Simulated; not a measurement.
# Polarisability and absorbance of two-dimensional BeH2O2 (model structure), part 2 of 2

Aim: how much light one layer of BeH2O2 (model structure) absorbs, and at which energies. The cell was made here by substitution or stacking, whether or not such a phase is known.

DFT, PBE, plane-wave PAW, default files, scalar-relativistic, independent-particle optical response without local fields.

So far: The starting structure; Relaxation.

## 3. Ground state and bands

First the ground state: is it a metal or has it a gap?

This step: DFT, PBE, plane-wave PAW, default files, scalar-relativistic, ground state.

The cell differs from the one that the last finished run ended in (c 30.782 → 18.760 Å).

input.yaml reads:

```yaml
crystal:
  lattice:
    - [2.7658638927, -0.005215965, 0.0]
    - [1.387588221, 2.3926197375, 0.0]
    - [0.0, 0.0, 18.76]
  atoms:
    - { symbol: O, position: [-0.0369737388, 0.028441555, 0.5489856516] }
    - { symbol: O, position: [0.629712657, 0.6951279508, 0.4510143484] }
    - { symbol: Be, position: [0.2964858057, 0.3616684063, 0.5] }
    - { symbol: H, position: [0.9628686688, 0.0285520747, 0.6003413084] }
    - { symbol: H, position: [0.6296021373, 0.6952855432, 0.3996586916] }
kpoints:
  mp_grid: { grid: [11, 11, 1] }
  band_path:
    path:
      - [0.0, 0.0, 0.0]
      - [0.33332214, -0.33332214, 0.0]
      - [0.66667786, 0.33332214, 0.0]
      - [0.5, 0.5, 0.0]
      - [0.0, 0.0, 0.0]
    npoints: 15
scf:
  occupations: { method: fermi_dirac, width: 0.05 }
  n_extra_bands: 9
hamiltonian:
  xc: pbe
  pseudopotentials: { kind: paw }
output:
  forces: true
  stress: true
  populations: true
  write_bands: true
  write_density: true
  write_potential: true
  elf: true
  volumetric_format: npy
```

The run is started by

```
$ dft run input.yaml --threads 4 --pin off --max-ram 8192MiB --backend cpu --events-out ev --progress --plain --runs-dir out
```

Numbers of over 12 decimals in the logs are rounded to 6 here.

What it wrote:

```text
[...]
Crystal: 5 atoms, lattice volume = 124.283 Å³
Basis set: ecut = 420 eV, 2439 PW (Γ), exchange–correlation on 40×40×256 points (8 copies of the dense FFT grid, shifted against one another)
Bands: 17, of which v1, the nominal top of the filled ones, is band 8 counted from 1 (7 counted from 0)
Symmetry: 2 space group operations
[...]
k-points: 36 of 121 (time reversal used)
[...]
SCF iter   1: F=—  HF=-1261.617625 eV  |F-HF|=—  |Δ(HF+E_count)|=         —  Δρ=1.56e-3  dr2=6.01e-3  ethr=1.77e-3  ⟨swp⟩=6.2  Hψ=3878  notcnv=0  defer=13
[...]
SCF iter   6: F=-1261.616073 eV  HF=-1261.616073 eV  |F-HF|=4.53e-8  |Δ(HF+E_count)|=   1.18e-6  Δρ=1.04e-5  dr2=8.88e-8  ethr=6.25e-10  ⟨swp⟩=16.2  Hψ=5161  notcnv=0
SCF 1 converged in 6 iterations: F = -1261.616073 eV  dr2 = 8.88e-8
[...]
NSCF: frozen V_eff on 61 k-points
WARN: The output density's exchange-correlation potential varies sharply where the density is thin. Do not read a vacuum level from v_tot or v_xc, or from such a field of the output density. On a cell that repeats whose density bears no net charge and no dipole along the vacuum's axis use v_es (v_loc + v_h of the components); under efield.dipole_correction with no amplitude use v_es + v_field, which holds any externa [...]
SCF converged after 6 iterations
Free energy (F): -1261.616073 eV
[...]
Internal energy: -1261.616073 eV  (E = F + TS)
E sigma→0 (E₀):  -1261.616073 eV
Fermi energy:    -0.485470 eV
[...]
--- Forces (eV/Å), atoms counted from 1 ---
  atom   1  O     -0.00002086     0.00000105    -0.00182768
  atom   2  O      0.00000959     0.00001855     0.00182768
  atom   3  Be    -0.00007995     0.00013910    -0.00000000
  atom   4  H      0.00007874    -0.00005897    -0.00076162
  atom   5  H      0.00001132    -0.00009772     0.00076162
  max |Σ_I F_I| component: 2.01e-6 eV/Å
--- Stress (GPa, compression-positive) ---
       -0.010715      -0.000653       0.000128
       -0.000653      -0.009955       0.000074
        0.000128       0.000074      -0.009853
  P = ⅓ Tr σ = -0.0102 GPa (-0.102 kbar)
--- Band table (eV; the first three rows and the last of 36) ---
  k-point 0: bands = [... 4 lower, -2.2071, -2.2067, -1.8636, -1.8635, 0.6608, 1.0305, 2.0133, 2.9383, ... 5 higher]
  k-point 1: bands = [... 4 lower, -2.7436, -2.4442, -2.1161, -1.7801, 0.9027, 1.2157, 2.2338, 3.1399, ... 5 higher]
  k-point 2: bands = [... 4 lower, -3.7681, -2.8749, -2.8701, -1.7529, 1.5473, 1.7646, 2.8835, 3.7382, ... 5 higher]
  k-point 35: bands = [... 4 lower, -5.2586, -5.0054, -3.9069, -2.2615, 5.9266, 6.3087, 7.0966, 7.2344, ... 5 higher]
--- Löwdin populations: 5 sites ---
  site symbol       q [e]
     0      O      6.9901
     1      O      6.9901
     2     Be      0.4354
     3      H      0.6365
     4      H      0.6365
  spilling = 0.019460 (of n_electrons = 16.000000)
```

It took 2.6 s on 4 threads of Intel Xeon Platinum 8488C (Sapphire Rapids), shared host; peak memory 0.58 GiB.

This step gave:

| Property | Result |
| --- | --- |
| free energy | -1261.6161 eV |
| Fermi energy | -0.4855 eV |
| gap by band count | 2.414 eV |
| electrons | 16 |
| symmetry operations | 2 |
| gap on the k-mesh | 2.414 eV |
| gap on the path | 2.410 eV |
| least direct gap on the path | 2.524 eV |

There is a gap, 2.41 eV on the path, so no carriers' term is needed.

Electronic bands along the path, in eV, zero at the Fermi level; v1 is the highest filled band, c1 the lowest empty one:

```csv
point,v4,v3,v2,v1,c1,c2,c3,c4
Γ,-1.72,-1.72,-1.38,-1.38,1.15,1.52,2.50,3.42
X,-5.35,-3.85,-3.46,-3.46,7.76,7.76,9.35,9.51
A1,-5.35,-3.85,-3.46,-3.46,7.76,7.76,9.35,9.51
Y,-4.67,-4.59,-3.36,-1.50,6.22,6.69,7.43,7.57
Γ,-1.72,-1.72,-1.38,-1.38,1.15,1.52,2.50,3.42
```

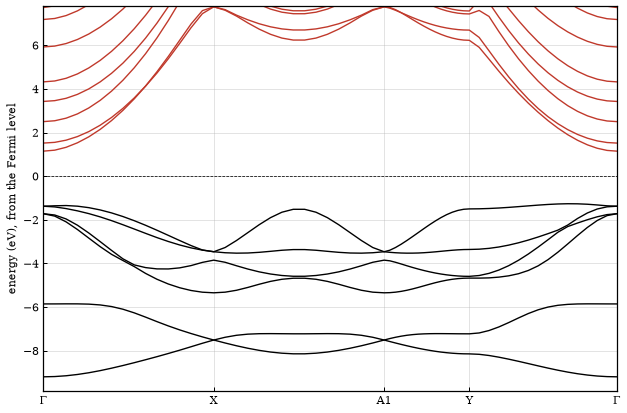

Electronic bands along the path; lines of filled and empty bands in two colours.

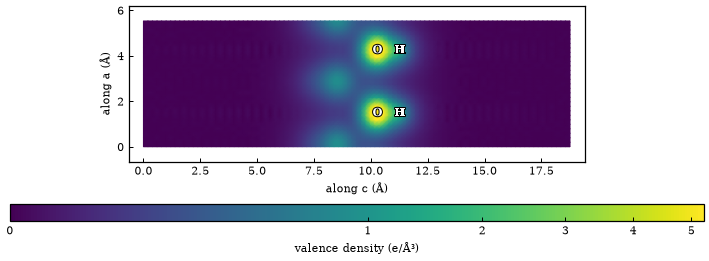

Valence density in the ca plane at fractional y = 0.028, with atoms of O and H within 0.2 Å of it. It is the smooth field of the valence electrons, not physical close to the nuclei. The map starts off the cell's origin, so that atoms lie inside it. The colour scale is stretched toward low values.

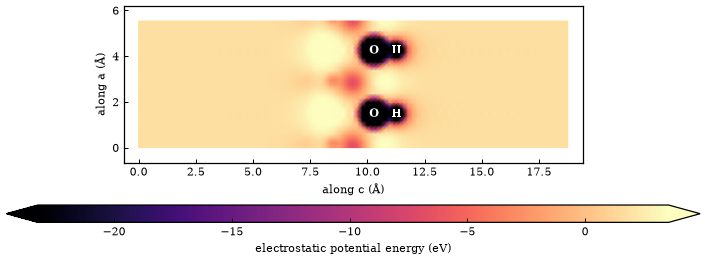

Electrostatic potential energy in the ca plane at fractional y = 0.028, with atoms of O and H within 0.2 Å of it. With pseudopotentials it is smooth inside the atoms' cores, unlike the true potential. The map starts off the cell's origin, so that atoms lie inside it.

## 4. Spectrum

With the density converged, the vertical transitions are summed over the zone.

This step: DFT, PBE, plane-wave PAW, default files, scalar-relativistic, independent-particle optical response without local fields.

input.yaml, the sections that differ from step 3:

```yaml
kpoints:
  mp_grid: { grid: [11, 11, 1] }
scf:
  occupations: { method: fixed }
output:
  optics:
    e_range: [0, 12]
    de: 0.05
    sigma: 0.1
    nscf_kmesh: { grid: [16, 16, 1] }
    bands: { spectra_wanted_up_to: 12 }
# crystal, hamiltonian: as in step 3
```

What it wrote:

```text
[...]
Crystal: 5 atoms, lattice volume = 124.283 Å³
Basis set: ecut = 420 eV, 2439 PW (Γ)
Bands: 13, of which v1, the nominal top of the filled ones, is band 8 counted from 1 (7 counted from 0)
Symmetry: 2 space group operations
[...]
k-points: 36 of 121 (time reversal used)
[...]
SCF iter   1: F=—  HF=-1261.617946 eV  |F-HF|=—  |Δ(HF+E_count)|=         —  Δρ=1.49e-3  dr2=5.87e-3  ethr=1.77e-3  ⟨swp⟩=4.6  Hψ=2381  notcnv=0  defer=105
[...]
SCF iter   9: F=-1261.616211 eV  HF=-1261.616211 eV  |F-HF|=3.64e-12  |Δ(HF+E_count)|=  4.09e-12  Δρ=1.24e-8  dr2=1.11e-13  ethr=1.00e-12  ⟨swp⟩=10.2  Hψ=2403  notcnv=0
SCF 1 converged in 9 iterations: F = -1261.616211 eV  dr2 = 1.11e-13
[...]
output.optics: what the bands over the 28 summed would add to eps1, eps2 and the energy-loss function is held between a lower and an upper bound (9 Lanczos steps). eps1, eps2 and their loss function (loss_summed_bands) are given on every row as the summed bands alone make them. Along an axis, on a row where the two bounds hold the loss function to about 1 % of the greater of itself and 0.5 % of |1/eps|, its cell (loss_completed) is given, with the completed eps1 and eps2 that it is formed of (a cell that is left empty reads nan in the table and null in the record). The two bounds hold it so along every axis on all 241 rows up to 12.000 eV. [rest of the remark cut]
SCF converged after 9 iterations
Free energy (F): -1261.616211 eV
[...]
Internal energy: -1261.616211 eV  (E = F + TS)
E sigma→0 (E₀):  -1261.616211 eV
Fermi energy:    -1.752514 eV
[...]
--- Band table (eV; the first three rows and the last of 36) ---
  k-point 0: bands = [... 4 lower, -2.2068, -2.2065, -1.8633, -1.8632, 0.6630, 1.0339, 1.9807, 2.9300, ... 1 higher]
  k-point 1: bands = [... 4 lower, -2.7433, -2.4439, -2.1158, -1.7798, 0.9049, 1.2191, 2.2011, 3.1318, ... 1 higher]
  k-point 2: bands = [... 4 lower, -3.7678, -2.8747, -2.8698, -1.7526, 1.5495, 1.7677, 2.8508, 3.7307, ... 1 higher]
  k-point 35: bands = [... 4 lower, -5.2583, -5.0051, -3.9065, -2.2613, 5.9274, 6.3098, 7.0985, 7.2369, ... 1 higher]
```

Elapsed: 10 s, on 4 threads; peak memory 0.84 GiB; 38 s of CPU time.

This step gave:

* static polarisability along x: 0.7737 Å
* onset (0.5 % absorbance, or the direct gap if higher): 2.526 eV
* strongest absorbance peak: 11.35 eV
* peak absorbance: 6.855 %
* least direct gap on the mesh: 2.526 eV
* bands summed: 28
* spectra valid up to: 16.38 eV
* program's estimate of the k-sum error in Im epsilon: 0.15 %
* electrons in the f-sum: 7.044

Table of absorbance of the free sheet, E ∥ x or y by photon energy; read off at these points:

```csv
photon energy (eV),"absorbance of the free sheet, E ∥ x or y (%)"
2.00,0
2.50,0.389
3.00,0.535
3.50,0.446
4.00,0.491
4.50,0.394
5.00,0.407
5.50,0.435
6.00,0.771
6.50,0.703
7.00,0.703
7.50,1.01
8.00,1.17
8.50,1.29
9.00,1.70
9.50,3.64
10.00,4.05
10.50,4.03
11.00,4.49
11.35,6.85
11.50,6.41
12.00,6.74
```

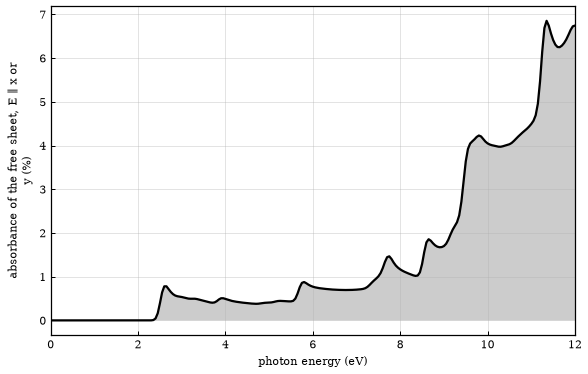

Absorbance of the free sheet, E ∥ x or y, plotted against photon energy.

The Im polarisability per area, E ∥ x or y has structure finer than the step of the table below, so its rows give means over 0.5 eV, whole bins alone (the curve runs from 0 to 12 eV). Peaks (eV: height): 2.60: 0.474, 11.35: 1.02.

The Im polarisability per area, E ∥ x or y by photon energy; means over each step:

```csv
photon energy (eV),"Im polarisability per area, E ∥ x or y (Å)"
2.0,2.2e-6
2.5,0.233
3.0,0.286
3.5,0.203
4.0,0.184
4.5,0.139
5.0,0.130
5.5,0.148
6.0,0.208
6.5,0.172
7.0,0.160
7.5,0.227
8.0,0.239
8.5,0.260
9.0,0.321
9.5,0.574
10.0,0.670
10.5,0.634
11.0,0.703
11.5,0.946
```

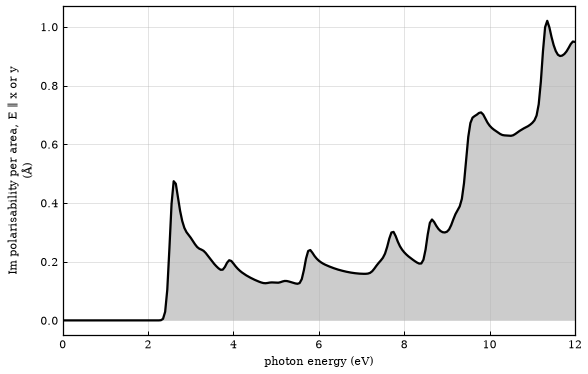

Im polarisability per area, E ∥ x or y against photon energy.

The Re polarisability per area, E ∥ x or y by photon energy:

```csv
photon energy (eV),"Re polarisability per area, E ∥ x or y (Å)"
0.0,0.774
0.5,0.778
1.0,0.790
1.5,0.817
2.0,0.878
2.5,1.21
3.0,0.731
3.5,0.690
4.0,0.690
4.5,0.704
5.0,0.747
5.5,0.800
6.0,0.760
6.5,0.779
7.0,0.832
7.5,0.921
8.0,0.863
8.5,1.06
9.0,1.06
9.5,1.23
10.0,0.939
10.5,0.953
11.0,1.04
11.5,0.887
12.0,0.882
```

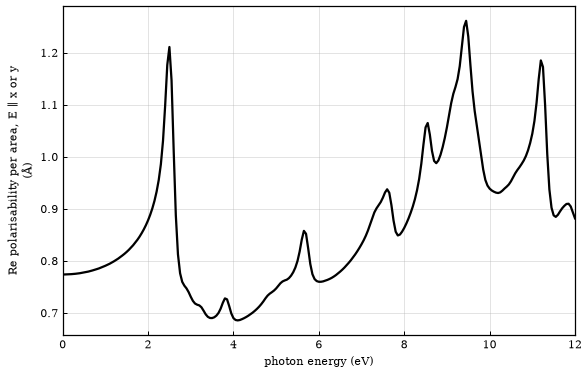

Re polarisability per area, E ∥ x or y, plotted against photon energy.

## 5. Static response with local fields

A static field by perturbation theory: the induced potential is included, and the Born charges come with it.

This step: DFT, PBE, plane-wave PAW, default files, scalar-relativistic, static field response by perturbation theory with local fields.

input.yaml: that of step 4 with these lines changed.

```diff
@@ -11,2 +11,3 @@
     - { symbol: H, position: [0.6296021373, 0.6952855432, 0.3996586916] }
+  periodic: [true, true, false]
 kpoints:
@@ -18,8 +19,2 @@
   pseudopotentials: { kind: paw }
-output:
-  optics:
-    e_range: [0, 12]
-    de: 0.05
-    sigma: 0.1
-    nscf_kmesh: { grid: [16, 16, 1] }
-    bands: { spectra_wanted_up_to: 12 }
+dielectric: {}
```

What it wrote:

```text
[...]
Warning: crystal.symmetry: narrowed to the stabiliser of the run's FFT grids — unitary ops 2 → 1. A dielectric: run reduces its k-points by its symmetry operations and, unless it solves one direction alone, fills in the field directions that it does not solve by them, which is exact only for operations that map its FFT grids onto themselves: under any other, a row that it fills in would bear another direction's share of the grids' error, or an atom's Born charges a like atom's. Excluded: 1 operation. The run can therefore solve more perturbations, solve them on more k-points, or both, and cost more. [rest of the remark cut]
[...]
Crystal: 5 atoms, lattice volume = 207.555 Å³
Basis set: ecut = 420 eV, 4065 PW (Γ), exchange–correlation on 40×40×432 points (8 copies of the dense FFT grid, shifted against one another)
Bands: 13, of which v1, the nominal top of the filled ones, is band 8 counted from 1 (7 counted from 0)
Symmetry: 2 space group operations
k-points: 61 of 121 (irreducible under 1 space group operation, time reversal used)
[...]
SCF iter   1: F=—  HF=-1261.617729 eV  |F-HF|=—  |Δ(HF+E_count)|=         —  Δρ=1.16e-3  dr2=5.92e-3  ethr=1.77e-3  ⟨swp⟩=5.1  Hψ=4111  notcnv=0  defer=176
[...]
SCF iter   8: F=-1261.616027 eV  HF=-1261.616027 eV  |F-HF|=4.14e-11  |Δ(HF+E_count)|=  1.15e-10  Δρ=1.49e-7  dr2=2.03e-11  ethr=1.00e-12  ⟨swp⟩=11.6  Hψ=5383  notcnv=0
SCF 1 converged in 8 iterations: F = -1261.616027 eV  dr2 = 2.03e-11
[...]
DFPT response loops at Γ: preconditioner auto → none (the input reference at scf.mixing.eps_inf says where Resta's filter doesn't serve); β = 0.50; Broyden in place of MSR1
── the response to a field inside a basis, on 12×12×1 k-points: an SCF that follows is theirs, and a resumed run solves both again ──
Bands: 9, of which v1, the nominal top of the filled ones, is band 8 counted from 1 (7 counted from 0)
k-points: 72 of 144 (irreducible under 1 space group operation, time reversal used)
[...]
Eigensolver: Dense (72 Hₖ)
SCF iter   1: F=—  HF=-1261.620481 eV  |F-HF|=—  |Δ(HF+E_count)|=         —  Δρ=2.03e-4  dr2=1.91e-5  ethr=1.00e-1
[...]
SCF iter   4: F=-1261.620486 eV  HF=-1261.620486 eV  |F-HF|=4.53e-8  |Δ(HF+E_count)|=   1.29e-7  Δρ=6.02e-6  dr2=8.16e-8  ethr=1.07e-8
SCF 1 converged in 4 iterations: F = -1261.620486 eV  dr2 = 8.16e-8
[...]
SCF converged after 8 iterations
Free energy (F): -1261.616027 eV
[...]
Internal energy: -1261.616027 eV  (E = F + TS)
E sigma→0 (E₀):  -1261.616027 eV
Fermi energy:    -3.540094 eV
[...]
--- Band table (eV; the first three rows and the last of 61) ---
  k-point 0: bands = [... 4 lower, -3.9942, -3.9939, -3.6508, -3.6507, -1.1217 (-1.1217°), -0.7693 (-0.7694°), 0.2523, 0.3005, ... 1 higher]
  k-point 1: bands = [... 4 lower, -4.5309, -4.2315, -3.9034, -3.5675, -0.8795 (-0.8795°), -0.5830 (-0.5831°), 0.4710, 0.5127, ... 1 higher]
  k-point 2: bands = [... 4 lower, -5.5553, -4.6622, -4.6574, -3.5402, -0.2352 (-0.2352°), -0.0309 (-0.0310°), 1.1204, 1.1491, ... 1 higher]
  k-point 60: bands = [... 4 lower, -7.0457, -6.7931, -5.6944, -4.0491, 4.1399, 4.5215, 5.3117 (5.3117°), 5.4472, ... 1 higher]
  ° read free of the cell's end (the report's vacuum.weakly_bound_levels)
--- Dielectric response (ions clamped): 3 representative field directions + reference, inside a basis on a mesh of 144 k-points (Σ response iterations 15) ---
  ε∞ (high-frequency dielectric tensor):
        1.305531     0.000009    -0.000004
        0.000009     1.305520    -0.000002
       -0.000004    -0.000002     1.117855
  α∞ (the layer's polarisability for a field applied outside it; Å, Gaussian; ε∞ is over the cell's 31.330 Å):
        0.761729     0.000024    -0.000010
        0.000024     0.761701    -0.000006
       -0.000010    -0.000006     0.293828
  Born effective charges Z* (e; rows j = field, columns β = displacement):
    site 0:
        -1.50949    0.00013   -0.00023
         0.00016   -1.50946    0.00011
        -0.00009    0.00005   -0.28308
    site 1:
        -1.50935    0.00007   -0.00002
         0.00004   -1.50961   -0.00025
        -0.00000   -0.00010   -0.28308
    site 2:
         2.31047   -0.00010    0.00002
        -0.00010    2.31058    0.00001
         0.00002    0.00001    0.55939
    site 3:
         0.35420   -0.00004    0.00022
        -0.00008    0.35423   -0.00011
         0.00008   -0.00006    0.00339
    site 4:
         0.35417   -0.00007    0.00001
        -0.00002    0.35426    0.00024
        -0.00001    0.00010    0.00339
  Z* charge neutrality: 2.269e-3 e pre-enforcement
  solved inside a basis spanned on kpoints, on 12×12×1 k-points, its susceptibility summed on 16×16×1: ε∞ is read to err by 1.9e-3, Z* by 8.8e-3 e (field_mesh: kpoints solves on kpoints); Z* is corrected for what the basis lacks
```

The job ended after 21 s (4 threads; peak memory 1.1 GiB).

This step gave:

```
static polarisability along x : 0.7617 Å
```

Polarisability per area with local fields (Å):

```
0.7617 0.0000 0.0000
0.0000 0.7617 0.0000
0.0000 0.0000 0.2938
```

Diagonal elements. Born, by row:

```csv
atom,Z*xx (e),Z*yy (e),Z*zz (e)
O1,-1.509,-1.509,-0.283
O2,-1.509,-1.51,-0.283
Be3,2.31,2.311,0.559
H4,0.354,0.354,0.003
H5,0.354,0.354,0.003
```

The principal values of the polarisability per area with local fields are 0.2938, 0.7617 and 0.7617 Å.

## 6. Outcome

| Item | Value |
| --- | --- |
| gap on the path | 2.41 eV |
| least direct gap on the path | 2.52 eV |
| static polarisability along x | 0.774 Å |
| onset (0.5 % absorbance, or the direct gap if higher) | 2.53 eV |
| strongest absorbance peak | 11.4 eV |
| peak absorbance | 6.85 % |
| static polarisability along x (static response with local fields) | 0.762 Å |

What this shows: At this level (PBE, independent particles) the BeH2O2 sheet has a static in-plane polarisability of 0.77 Å (0.76 Å with local fields) and absorbs 0.0 % of green light at normal incidence. The gap is indirect (2.41 eV), so absorption without phonons can begin only at the direct gap of 2.52 eV. In the base run the highest peak of the absorbance is 6.9 % of normally incident light, at 11.35 eV (E ∥ x, up to 12 eV). With local fields and the functional's kernel the static response is 0.762 against 0.774 for independent particles (-2 %). In the base spectrum excitons and phonon-assisted transitions are missing, and so are local fields; PBE gaps are as a rule too small, which pulls the onset down and the polarisability up. In the base run ε includes the program's bounded estimate of what the bands above those summed add. In the base run the cell is 18.8 Å high, and the in-plane polarisability is (ε − 1) times that height over 4π; a run in another cell uses its own height.

[Logs are printed without paths, hosts, clocks, repeated set-up lines and the standing remarks that a program may print on its own settings, such as how far it seeks lower states.]

[Hosts, paths, dates, database ids (printed as entryN), source tags and the programs' standing remarks are cut or masked in the printed files.]
